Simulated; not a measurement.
# Single-point calculation of GdZn15Se16 (part 1 of 2)

The run: single-point calculation of GdZn15Se16 (defect cell, 32 atoms in the cell). Method and program: DFT, PBEsol, plane waves, PAW, spin-polarised.

The structure derives from a Materials Project entry. Figures and captions count atoms from 1; the log counts them from 0 in places.

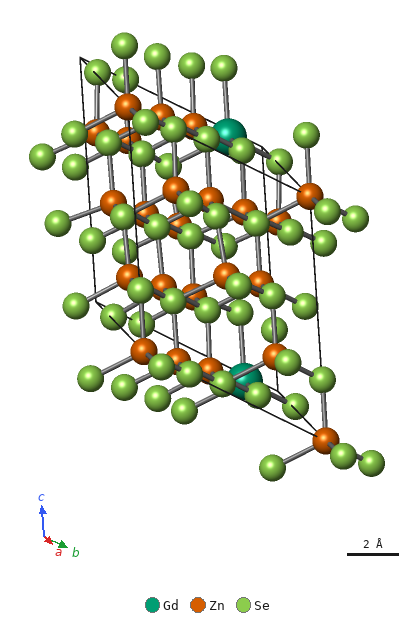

Fig. 1: The structure as given in the input (ball-and-stick view of the cell of the calculation, seen slightly off an axis; bonded neighbours outside the cell are drawn too). An atom can appear more than once, as a periodic image. Near neighbours in the periodic cell (some may lie outside the picture): Gd has 4 Se at 2.74 Å; Zn has 4 Se at 2.41 to 2.43 Å; Se has 1 Gd at 2.74 Å and 3 Zn at 2.43 Å; Se has 4 Zn at 2.41 to 2.43 Å.

**Input**
```yaml
crystal:
  lattice:
    - [5.6332473133, -5.6332473133, 5.6332473133]
    - [-5.6332473133, 5.6332473133, 5.6332473133]
    - [-5.6332473133, -5.6332473133, -5.6332473133]
  atoms:
    - { symbol: Gd, position: [0.25, 0.75, 0.0], spin: 7.0 }
    - { symbol: Zn, position: [0.5018543037, 0.75, 0.7431834049] }
    - { symbol: Zn, position: [0.75, 0.75, 0.5] }
    - { symbol: Zn, position: [-0.0068165951, 0.0018543037, 1.0] }
    - { symbol: Zn, position: [0.25, 0.0018543037, 0.7431834049] }
    - { symbol: Zn, position: [-0.0068165951, 0.75, 0.2518543037] }
    - { symbol: Zn, position: [0.75, 0.25, 0.0] }
    - { symbol: Zn, position: [0.5068165951, 0.0068165951, 0.5086708988] }
    - { symbol: Zn, position: [0.7586708988, 0.0068165951, 0.2568165951] }
    - { symbol: Zn, position: [-0.0018543037, 0.2413291012, 0.7481456963] }
    - { symbol: Zn, position: [0.5018543037, 0.4931834049, 0.0] }
    - { symbol: Zn, position: [0.25, 0.25, 0.5] }
    - { symbol: Zn, position: [0.7413291012, 0.4981456963, 0.7481456963] }
    - { symbol: Zn, position: [0.5068165951, 0.2586708988, 0.2568165951] }
    - { symbol: Zn, position: [-0.0018543037, 0.4981456963, 0.4913291012] }
    - { symbol: Zn, position: [0.25, 0.4931834049, 0.2518543037] }
    - { symbol: Se, position: [0.25, 0.030504988, 0.0] }
    - { symbol: Se, position: [0.5020458123, 0.0020458123, 0.7534415691] }
    - { symbol: Se, position: [0.7486042432, -0.0034415691, 0.4986042432] }
    - { symbol: Se, position: [-0.0020458123, 0.2513957568, 0.0] }
    - { symbol: Se, position: [0.25, 0.2513957568, 0.7479541877] }
    - { symbol: Se, position: [0.0034415691, 0.0020458123, 0.2520458123] }
    - { symbol: Se, position: [0.7513957568, 0.4979541877, 0.0] }
    - { symbol: Se, position: [0.4965584309, 0.2486042432, 0.4986042432] }
    - { symbol: Se, position: [0.7486042432, 0.2486042432, 0.2465584309] }
    - { symbol: Se, position: [-0.030504988, 0.469495012, 0.719495012] }
    - { symbol: Se, position: [0.530504988, 0.75, 0.0] }
    - { symbol: Se, position: [0.25, 0.4979541877, 0.5013957568] }
    - { symbol: Se, position: [0.7513957568, 0.75, 0.7479541877] }
    - { symbol: Se, position: [0.5020458123, 0.5034415691, 0.2520458123] }
    - { symbol: Se, position: [-0.0020458123, 0.75, 0.5013957568] }
    - { symbol: Se, position: [0.25, 0.75, 0.280504988] }
  host:
    lattice:
      - [0.0, 2.8166236567, 2.8166236567]
      - [2.8166236567, 0.0, 2.8166236567]
      - [2.8166236567, 2.8166236567, 0.0]
    atoms:
      - { symbol: Zn, position: [0.0, 0.0, 0.0] }
      - { symbol: Se, position: [0.75, 0.75, 0.75] }
basis:
  ecutwfc: 420
  xc_grid: 2
kpoints:
  mp_grid: { grid: [2, 2, 2], shift: [0.5, 0.5, 0.5] }
hamiltonian:
  xc: pbesol
scf:
  occupations: { method: gaussian, width: 0.02 }
  lower_state_search: "off"
output:
  forces: true
  eigenvalues: true
magnetization:
  spin_polarized: true
```

Launch command:
```bash
dft run input.yaml --threads 8 --pin off --max-ram 16384MiB --backend cpu --events-out ev --progress --plain --runs-dir out
```

**Output**
```
Engine: dft, aarch64-unknown-linux-gnu
Pseudopotentials: kind: paw
Pseudopotential: Gd, paw, valence charge 18, recommended cutoff 420 eV (normal), Gd.paw
Pseudopotential: Zn, paw, valence charge 12, recommended cutoff 420 eV (normal), Zn.paw
Pseudopotential: Se, paw, valence charge 16, recommended cutoff 420 eV (normal), Se.paw
Functional definition: PBEsol
  exchange = pbesol_x
  correlation = pbesol_c
Crystal: 32 atoms, lattice volume = 715.050 Å³
Basis set: ecut = 420 eV, 14027 PW (Γ), exchange–correlation on 144×144×144 points (8 copies of the dense FFT grid, shifted against one another)
Bands: 277, of which v1, the nominal top of the filled ones, is band 227 counted from 1 (226 counted from 0)
Symmetry: 24 space group operations
Space group: I-43m (ITA 217), of the structure as read, at distance tolerance 8.9e-5 Å
Magnetic group: BNS 217.78 (UNI 1580), of the structure as read, at distance tolerance 8.9e-5 Å
k-points: 2 of 8 (time reversal used)
Non-local potential: Gd, projectors of the file, l = 0: 3, l = 1: 2, l = 2: 2, l = 3: 3
Non-local potential: Zn, projectors of the file, l = 0: 2, l = 1: 2, l = 2: 3, l = 3: 1
Non-local potential: Se, projectors of the file, l = 0: 2, l = 1: 2, l = 2: 3, l = 3: 1
PAW form: soft (Blöchl's): semilocal exchange-correlation on the pseudo side does not see the compensation charge
PAW frozen core: Gd, regenerated for the run's functional, and the local potential with it (the file was generated under x = pbe(κ = 0.804, μ = 0.2195149727645171), c = pbe(β = 0.06672455060314922))
PAW frozen core: Zn, regenerated for the run's functional, and the local potential with it (the file was generated under x = pbe(κ = 0.804, μ = 0.2195149727645171), c = pbe(β = 0.06672455060314922))
PAW frozen core: Se, regenerated for the run's functional, and the local potential with it (the file was generated under x = pbe(κ = 0.804, μ = 0.2195149727645171), c = pbe(β = 0.06672455060314922))
PAW one-centre angular grid: Gd, 590 points (default); XC on 64 Gauss nodes
PAW one-centre angular grid: Zn, 590 points (default); XC on 64 Gauss nodes
PAW one-centre angular grid: Se, 590 points (default); XC on 64 Gauss nodes
Initial density: superposition of atomic densities (chi_scale 0.1, normalization cell, long waves kept (reshape's long-wave potential 0.10 eV rms))
Starting moments: Σ|m| = 7 μB on 1 of 32 sites
Initial wavefunctions: pseudopotential atomic-orbital guess
Functional: x = pbesol(κ = 0.804, μ = 0.12345679012345678), c = pbesol(β = 0.046)
SCF iter   1: F=—  HF=-145299.789278 eV  |F-HF|=—  |Δ(HF+E_count)|=         —  Δρ=1.84e-1 (↑6.60e-2 ↓1.84e-1)  dr2=7.74e2  dr2_m=2.56e1  M=0.495 μB ∫|m|=2.054 μB  β_m=0.02  ethr=3.10e-3  ⟨swp⟩=6.0  Hψ=3867  notcnv=0
Mixer restart at iter 1: flushing history
preconditioner: auto → Resta (q_TF=auto, 2.529 Å⁻¹)  ε∞=5.3  [insulator: Δε(μ)=0.031 eV  Ē_g=11.384 eV  σ=0.020 eV  W_gap=0.60  n_scr=200 (ndim 8)  ℏωp=23.6 eV  f_vac=0.034  D(μ)=24.34/eV (n_scr^D=176)  ε∞_Penn≈5.3]
spin=Collinear: Resta preconditioning applied to the charge; magnetization (m = ρ↑ − ρ↓) channel mixes plain (no charge-response kernel on spin).
SCF iter   2: F=—  HF=-145280.691874 eV  |F-HF|=—  |Δ(HF+E_count)|=    1.91e1  Δρ=1.76e-1 (↑6.14e-2 ↓1.76e-1)  dr2=6.74e2  dr2_m=2.45e1  M=0.500 μB ∫|m|=1.536 μB  β_m=0.02  ethr=3.10e-3  ⟨swp⟩=3.0  Hψ=1896  notcnv=0  defer=135
Mixer restart at iter 2: flushing history
SCF iter   3: F=—  HF=-145264.220257 eV  |F-HF|=—  |Δ(HF+E_count)|=    1.65e1  Δρ=1.67e-1 (↑5.68e-2 ↓1.67e-1)  dr2=5.91e2  dr2_m=2.30e1  M=0.500 μB ∫|m|=1.236 μB  β_m=0.03  ethr=3.10e-3  ⟨swp⟩=2.2  Hψ=1723  notcnv=0  defer=145
Mixer restart at iter 3: flushing history
SCF iter   4: F=—  HF=-145255.634164 eV  |F-HF|=—  |Δ(HF+E_count)|=    8.59e0  Δρ=5.21e-2 (↑5.21e-2 ↓4.74e-2)  dr2=2.70e1  dr2_m=1.21e1  M=6.000 μB ∫|m|=6.824 μB  β_m=1.00  ethr=3.10e-3  ⟨swp⟩=3.2  Hψ=1900  notcnv=0  defer=173
SCF iter   5: F=—  HF=-145257.949123 eV  |F-HF|=—  |Δ(HF+E_count)|=    2.31e0  Δρ=1.96e-1 (↑2.62e-2 ↓1.96e-1)  dr2=5.44e2  dr2_m=4.94e1  M=0.499 μB ∫|m|=0.759 μB  β_m=0.03  ethr=3.10e-3  ⟨swp⟩=3.2  Hψ=2159  notcnv=0  defer=159
Mixer restart at iter 5: flushing history
SCF iter   6: F=—  HF=-145250.188905 eV  |F-HF|=—  |Δ(HF+E_count)|=    7.76e0  Δρ=2.28e-2 (↑2.28e-2 ↓1.51e-2)  dr2=1.22e1  dr2_m=8.09e-1  M=6.000 μB ∫|m|=6.321 μB  β_m=1.00  ethr=3.10e-3  ⟨swp⟩=4.2  Hψ=1773  notcnv=0  defer=168
SCF iter   7: F=—  HF=-145250.799036 eV  |F-HF|=—  |Δ(HF+E_count)|=   6.10e-1  Δρ=1.91e-2 (↑1.91e-2 ↓1.18e-2)  dr2=1.16e1  dr2_m=1.59e-1  M=6.000 μB ∫|m|=6.122 μB  β_m=1.00  ethr=2.69e-3  ⟨swp⟩=2.5  Hψ=1410  notcnv=0  defer=161
SCF iter   8: F=—  HF=-145251.184985 eV  |F-HF|=—  |Δ(HF+E_count)|=   3.86e-1  Δρ=2.24e-2 (↑2.24e-2 ↓9.68e-3)  dr2=7.23e0  dr2_m=6.45e-1  M=6.000 μB ∫|m|=6.105 μB  β_m=0.74  ethr=2.56e-3  ⟨swp⟩=2.8  Hψ=1909  notcnv=0  defer=162
Mixer restart at iter 8: flushing history
SCF iter   9: F=—  HF=-145250.172645 eV  |F-HF|=—  |Δ(HF+E_count)|=    1.01e0  Δρ=2.62e-2 (↑1.31e-2 ↓2.62e-2)  dr2=1.61e0  dr2_m=2.45e0  M=6.009 μB ∫|m|=7.627 μB  β_m=0.49  ethr=1.59e-3  ⟨swp⟩=3.5  Hψ=2255  notcnv=0  defer=158
Mixer restart at iter 9: flushing history
SCF iter  10: F=—  HF=-145249.909208 eV  |F-HF|=—  |Δ(HF+E_count)|=   2.63e-1  Δρ=6.77e-3 (↑6.77e-3 ↓3.14e-3)  dr2=6.86e-1  dr2_m=9.39e-2  M=6.000 μB ∫|m|=6.710 μB  β_m=0.31  ethr=3.54e-4  ⟨swp⟩=3.2  Hψ=2082  notcnv=0  defer=159
Mixer restart at iter 10: flushing history
SCF iter  11: F=—  HF=-145249.988190 eV  |F-HF|=—  |Δ(HF+E_count)|=   7.90e-2  Δρ=7.24e-3 (↑5.49e-3 ↓7.24e-3)  dr2=1.13e-1  dr2_m=2.42e-1  M=6.000 μB ∫|m|=7.134 μB  β_m=0.26  ethr=1.51e-4  ⟨swp⟩=2.8  Hψ=1198  notcnv=0  defer=164
Mixer restart at iter 11: flushing history
SCF iter  12: F=—  HF=-145250.012970 eV  |F-HF|=—  |Δ(HF+E_count)|=   2.48e-2  Δρ=5.26e-3 (↑4.18e-3 ↓5.26e-3)  dr2=9.37e-2  dr2_m=1.26e-1  M=6.000 μB ∫|m|=7.115 μB  β_m=1.00  ethr=2.49e-5  ⟨swp⟩=2.0  Hψ=1167  notcnv=0  defer=164
SCF iter  13: F=—  HF=-145250.168393 eV  |F-HF|=—  |Δ(HF+E_count)|=   1.55e-1  Δρ=6.38e-3 (↑1.16e-3 ↓6.38e-3)  dr2=4.06e-1  dr2_m=5.42e-2  M=6.000 μB ∫|m|=7.461 μB  β_m=0.30  ethr=2.06e-5  ⟨swp⟩=4.5  Hψ=1946  notcnv=0  defer=160
Mixer restart at iter 13: flushing history
spin-set hold released at iteration 13 (site moments contracting): the magnetisation degrees of freedom join the quasi-Newton model from the next iteration; the mixer history was flushed
SCF iter  14: F=—  HF=-145250.453937 eV  |F-HF|=—  |Δ(HF+E_count)|=   2.86e-1  Δρ=1.09e-2 (↑1.28e-3 ↓1.09e-2)  dr2=1.42e0  dr2_m=1.62e-1  M=6.000 μB ∫|m|=6.589 μB  β_m=0.29  ethr=2.06e-5  ⟨swp⟩=3.8  Hψ=1690  notcnv=0  defer=160
SCF iter  15: F=—  HF=-145250.602426 eV  |F-HF|=—  |Δ(HF+E_count)|=   1.48e-1  Δρ=1.37e-2 (↑1.70e-3 ↓1.37e-2)  dr2=2.17e0  dr2_m=2.46e-1  M=6.011 μB ∫|m|=7.887 μB  β_m=0.09  ethr=2.06e-5  ⟨swp⟩=4.2  Hψ=1992  notcnv=0  defer=169
SCF iter  16: F=—  HF=-145250.477079 eV  |F-HF|=—  |Δ(HF+E_count)|=   1.25e-1  Δρ=3.41e-3 (↑5.80e-4 ↓3.41e-3)  dr2=1.03e-1  dr2_m=1.80e-2  M=6.000 μB ∫|m|=7.358 μB  β_m=0.12  ethr=2.06e-5  ⟨swp⟩=4.0  Hψ=2472  notcnv=0  defer=157
SCF iter  17: F=—  HF=-145250.572114 eV  |F-HF|=—  |Δ(HF+E_count)|=   9.50e-2  Δρ=5.77e-3 (↑4.10e-4 ↓5.77e-3)  dr2=3.36e-1  dr2_m=5.02e-2  M=6.000 μB ∫|m|=7.526 μB  β_m=0.34  ethr=2.06e-5  ⟨swp⟩=3.0  Hψ=1693  notcnv=0  defer=160
SCF iter  18: F=—  HF=-145250.562992 eV  |F-HF|=—  |Δ(HF+E_count)|=   9.12e-3  Δρ=2.90e-3 (↑2.09e-4 ↓2.90e-3)  dr2=8.06e-2  dr2_m=1.31e-2  M=6.000 μB ∫|m|=7.396 μB  β_m=0.42  ethr=2.06e-5  ⟨swp⟩=2.8  Hψ=1596  notcnv=0  defer=160
SCF iter  19: F=—  HF=-145250.559411 eV  |F-HF|=—  |Δ(HF+E_count)|=   3.58e-3  Δρ=2.57e-4 (↑9.03e-5 ↓2.57e-4)  dr2=8.31e-4  dr2_m=9.07e-5  M=6.000 μB ∫|m|=7.268 μB  β_m=0.71  ethr=1.78e-5  ⟨swp⟩=2.2  Hψ=1155  notcnv=0  defer=157
SCF iter  20: F=—  HF=-145250.559710 eV  |F-HF|=—  |Δ(HF+E_count)|=   2.99e-4  Δρ=3.88e-4 (↑7.28e-5 ↓3.88e-4)  dr2=2.19e-3  dr2_m=1.84e-4  M=6.000 μB ∫|m|=7.235 μB  β_m=0.71  ethr=1.83e-7  ⟨swp⟩=2.0  Hψ=1626  notcnv=0  defer=157
SCF iter  21: F=—  HF=-145250.559754 eV  |F-HF|=—  |Δ(HF+E_count)|=   4.38e-5  Δρ=2.44e-4 (↑2.15e-5 ↓2.44e-4)  dr2=5.54e-4  dr2_m=1.07e-4  M=6.000 μB ∫|m|=7.267 μB  β_m=0.79  ethr=1.83e-7  ⟨swp⟩=2.0  Hψ=1558  notcnv=0  defer=157
SCF iter  22: F=—  HF=-145250.559753 eV  |F-HF|=—  |Δ(HF+E_count)|=   7.71e-7  Δρ=1.12e-4 (↑1.80e-5 ↓1.12e-4)  dr2=1.31e-4  dr2_m=1.82e-5  M=6.000 μB ∫|m|=7.261 μB  β_m=0.70  ethr=1.22e-7  ⟨swp⟩=1.5  Hψ=952  notcnv=0  defer=157
SCF iter  23: F=—  HF=-145250.559734 eV  |F-HF|=—  |Δ(HF+E_count)|=   1.94e-5  Δρ=3.74e-5 (↑8.49e-6 ↓3.74e-5)  dr2=1.18e-5  dr2_m=2.42e-6  M=6.000 μB ∫|m|=7.254 μB  β_m=0.58  ethr=2.89e-8  ⟨swp⟩=2.0  Hψ=1521  notcnv=0  defer=157
SCF iter  24: F=—  HF=-145250.560025 eV  |F-HF|=—  |Δ(HF+E_count)|=   2.91e-4  Δρ=1.49e-5 (↑2.99e-6 ↓1.49e-5)  dr2=1.89e-6  dr2_m=4.21e-7  M=6.000 μB ∫|m|=7.255 μB  β_m=0.79  ethr=2.60e-9  ⟨swp⟩=1.8  Hψ=994  notcnv=0  defer=157
iter 25 met the thresholds in force, and the SCF goes on: an eigenvalue changes by 0.52 meV, over its tolerance of 0.50 meV (output.eigenvalues, Limitations)
SCF iter  25: F=-145250.560025 eV  HF=-145250.560025 eV  |F-HF|=3.21e-8  |Δ(HF+E_count)|=   5.19e-8  Δρ=1.34e-6 (↑1.21e-6 ↓1.34e-6)  dr2=3.47e-8  dr2_m=4.40e-9  M=6.000 μB ∫|m|=7.256 μB  β_m=0.71  ethr=2.20e-11  ⟨swp⟩=11.0  Hψ=5957  notcnv=0
iter 26 met the thresholds in force, and the SCF goes on: an eigenvalue changes by 2.01 meV, over its tolerance of 0.50 meV (output.eigenvalues, Limitations)
SCF iter  26: F=-145250.560025 eV  HF=-145250.560025 eV  |F-HF|=9.85e-8  |Δ(HF+E_count)|=   6.98e-9  Δρ=2.66e-6 (↑6.91e-7 ↓2.66e-6)  dr2=9.00e-8  dr2_m=8.13e-9  M=6.000 μB ∫|m|=7.256 μB  β_m=1.00  ethr=7.65e-12  ⟨swp⟩=3.0  Hψ=3295  notcnv=0
Mixer restart at iter 26: flushing history
SCF iter  27: F=-145250.559988 eV  HF=-145250.560027 eV  |F-HF|=3.95e-5  |Δ(HF+E_count)|=   1.83e-6  Δρ=5.54e-5 (↑4.09e-6 ↓5.54e-5)  dr2=3.62e-5  dr2_m=4.36e-6  M=6.000 μB ∫|m|=7.253 μB  β_m=1.00  ethr=7.65e-12  ⟨swp⟩=3.0  Hψ=2200  notcnv=0  κ⁻¹=1.0e0(r=1)
SCF iter  28: F=-145250.560025 eV  HF=-145250.560025 eV  |F-HF|=1.62e-8  |Δ(HF+E_count)|=   1.83e-6  Δρ=9.36e-7 (↑7.74e-7 ↓9.36e-7)  dr2=1.66e-8  dr2_m=2.81e-10  M=6.000 μB ∫|m|=7.256 μB  ethr=7.65e-12  ⟨swp⟩=2.0  Hψ=3901  notcnv=0
SCF 1 converged in 28 iterations: F = -145250.560025 eV  dr2 = 1.66e-8
  greatest PAW one-centre occupation: 1.000 electrons in one spin orbital (limit 2), on the Se atom at site 28 (counted from 0), in its partial waves of l = 2
```

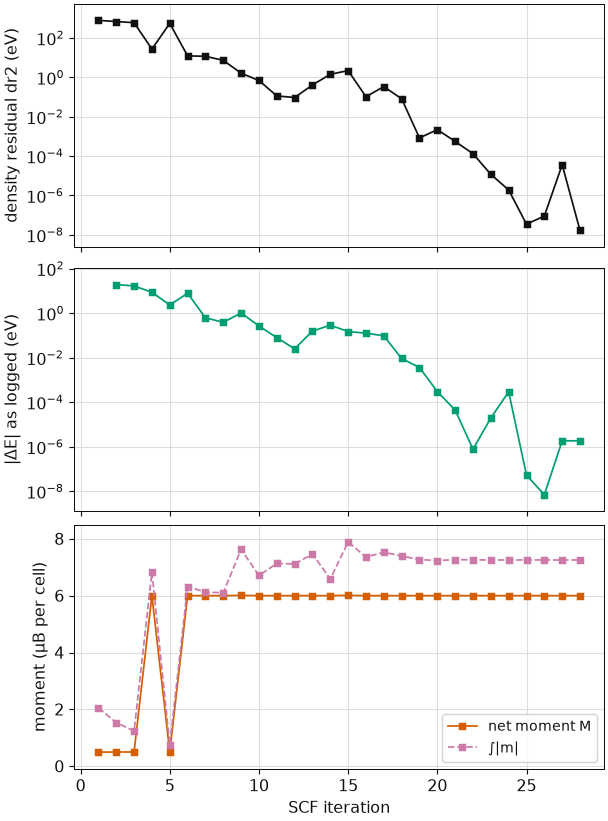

Fig. 2: Convergence of the self-consistent field: density residual dr2, size of the energy change and magnetic moment against the SCF iteration. The residual falls unevenly and jumps up by a factor of two or more 7 times on the way down. The net moment goes from 0.5 to 6.0 μB per cell.

```
SCF converged after 28 iterations
an eigenvalue changed by more than its tolerance at an iteration that met the thresholds in force, so the SCF went on 2 times, its first undamped step at iteration 26: the last check found none over its tolerance
Magnetization: 6.0000 μB (230.0000 up, 224.0000 down)
Absolute magnetization: 7.2376 μB (∫|ρ↑−ρ↓|, with the PAW one-centre terms)
Spin contamination: 0.5419 ħ² per cell (⟨S²⟩ above its minimum at these occupations)
Per-site moments (μB) at R_I (Å): [(6.52540460978561, 1.128974120939476), (-0.007054859452769666, 0.998116063552113), (-0.002483172133301488, 0.9961054703418086), (-0.007054859452770511, 0.9981160635521129), (-0.007054859452769847, 0.9981160635521129), (-0.0070548594527697255, 0.9981160635521124), (-0.002483172133300663, 0.9961054703418087), (-0.007054859452769958, 0.9981160635521124), (-0.007054859452769625, 0.9981160635521124), (-0.007054859452769537, 0.9981160635521136), (-0.007054859452769258, 0.998116063552113), (-0.002483172133301224, 0.9961054703418087), (-0.007054859452769767, 0.9981160635521125), (-0.0070548594527697, 0.998116063552113), (-0.00705485945276994, 0.998116063552113), (-0.007054859452769766, 0.9981160635521132), (-0.017949562717411292, 1.001116336527563), (-0.009346347858633638, 0.9961054703418087), (-0.009346347858633662, 0.9961054703418086), (-0.009346347858633704, 0.996105470341809), (-0.009346347858633324, 0.996105470341809), (-0.009346347858633695, 0.996105470341809), (-0.009346347858632606, 0.9961054703418087), (-0.009346347858633584, 0.9961054703418087), (-0.009346347858633402, 0.996105470341809), (-0.01794956271741124, 1.001116336527563), (-0.01794956271740786, 1.001116336527563), (-0.009346347858633442, 0.9961054703418087), (-0.009346347858633513, 0.9961054703418087), (-0.009346347858633473, 0.9961054703418086), (-0.009346347858633489, 0.9961054703418092), (-0.01794956271741031, 1.0011163365275633)]
Free energy (F): -145250.560025 eV
Harris-Foulkes:  -145250.560025 eV  (|F-HF|=1.62e-8)
Internal energy: -145250.560025 eV  (E = F + TS)
E sigma→0 (E₀):  -145250.560025 eV
Fermi energy:    9.909349 eV
--- Per-component energies (eV) ---
  E_band       = -5994.828444
  E_kinetic    = 4284.380574
  E_local      = -69973.603398  (includes V_loc(G=0)·N_el)
  E_nonlocal   = 51.771053
  E_hartree    = 32411.134518
  E_xc         = -3926.420665
  E_vxc        = -2618.124581  (∫ρ·V_xc dr)
  E_paw        = -63098.393786  (= ΣΔE_a)
  E_vpaw       = -2561.483815  (= ΣTr[D̂ρ^β])
  E_aug_tail   = -0.014690  (compensation charges beyond the density's cutoff)
  E_ewald      = -45028.170332
  E_core_change = 28.756702  (= ΣΔE_core)
  E_smearing   = -0.000000  (= −TS)
  E_closure    = 0.000000  (closes the sum)
  Σ components = -145250.560025   (vs F -145250.560025, Δ=0.00e0)
```

The run behind this (32 atoms in its input) took 68 s of wall time on 8 threads of Arm Neoverse V1, with a peak memory of 4 GiB. The machine was shared with other jobs. The program was a development build.
